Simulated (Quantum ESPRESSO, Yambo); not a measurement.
Related calculations, starting from Si3N4 (Fd-3m).

It takes space group Fd-3m (No. 227, cubic). The conventional cell has a = 7.787 Å, b = 7.787 Å, c = 7.787 Å, α = 90.00°, β = 90.00°, γ = 90.00°. Nearest to Si lie 6 N at 1.89 Å. Si has 4 N at 1.79 Å nearest. N has 4 Si at 1.79 to 1.89 Å nearest. Farther neighbours and most contacts between anions are not listed.

```
Si N
1.0
     0.00000    3.89372    3.89372
     3.89372    0.00000    3.89372
     3.89372    3.89372    0.00000
Si N
6 8
Direct
  0.12500 0.12500 0.62500
  0.12500 0.62500 0.12500
  0.62500 0.12500 0.12500
  0.12500 0.12500 0.12500
  0.75000 0.75000 0.75000
  0.50000 0.50000 0.50000
  0.36756 0.36756 0.36756
  0.35269 0.88244 0.88244
  0.88244 0.88244 0.35269
  0.88244 0.35269 0.88244
  0.36756 0.36756 0.89731
  0.36756 0.89731 0.36756
  0.88244 0.88244 0.88244
  0.89731 0.36756 0.36756
```

The cell and positions are those that the Materials Project relaxed with its own functionals (PBE, PBE+U or r2SCAN), kept fixed. This is not the form that Si3N4 usually takes at ambient conditions.

G0W0 on PBE (4×4×4 mesh, Godby-Needs plasmon pole) with the screening cutoff raised and the other setting held. Program: Yambo 5.3.0.

```tsv
run	1000 × cutoff^(−3/2) (eV^(−3/2))	G0W0 gap (eV)
121 bands, screening to 204.1 eV	0.343	4.361
121 bands, screening to 129.3 eV	0.6801	4.356
121 bands, screening to 68 eV	1.783	4.278
121 bands, screening to 40.8 eV	3.837	4.218
```

Q: Fit the values against 1000 × cutoff^(−3/2) by a straight line and predict the withheld run, 121 bands, screening to 163.3 eV (1000 × cutoff^(−3/2) = 0.4792). How good is the prediction?

Least squares: the means are x = 1.661 and y = 4.303 eV; Σ(x − x̄)(y − ȳ) = -0.3152 and Σ(x − x̄)² = 7.45, so the slope is -0.04231.

G0W0: 4.373 −0.0423 x eV, with an r.m.s. residual of 0.012 eV. It predicts 4.353 eV; the run gave 4.357 eV, a miss of +0.004 eV, 3 % of the range of the series. The prediction is good.

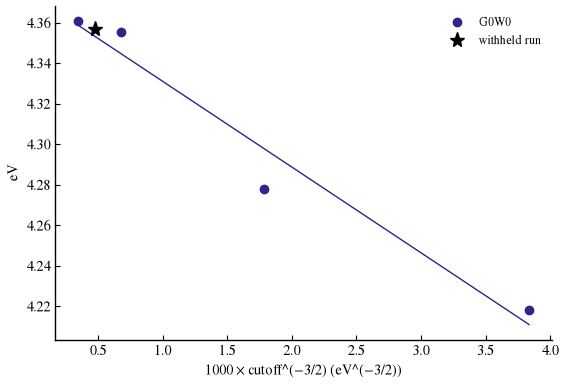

The fit and the withheld run.

An intercept here is a limit in this one setting alone. Bands and cutoff are coupled, so one setting never gives the basis limit.

Limits: not at the basis limit.

Wall times in the study that this comes from, which may hold more runs than are used here (PBE, Si3N4, 14 atoms, k-mesh 4×4×4, cutoff 72 Ry), on shared hosts:

| program | run | bands | hardware | wall time |
| --- | --- | --- | --- | --- |
| Quantum ESPRESSO's pw.x | SCF | – | 8 MPI ranks of Arm Neoverse V2 | 11 s |
| Quantum ESPRESSO's pw.x | states at fixed density | 384 | 8 MPI ranks of Arm Neoverse V2 | 55 s |

Each time is that of one step. Some steps read the files of earlier runs, which need not all be listed here.

[Paths, hosts, dates, memory and timing lines, banners, echoed tables and standing remarks are left out of the program output.]

[Logs are printed without paths, hosts, clocks, repeated set-up lines and the standing remarks that a program may print on its own settings, such as how far it seeks lower states.]

[Runs of the session that timed out or met a known fault of the program may be left out.]

[Hosts, paths, dates, database ids (printed as entryN), source tags and the programs' standing remarks are cut or masked in the printed files.]

[This study's Quantum ESPRESSO runs used version 7.5.]
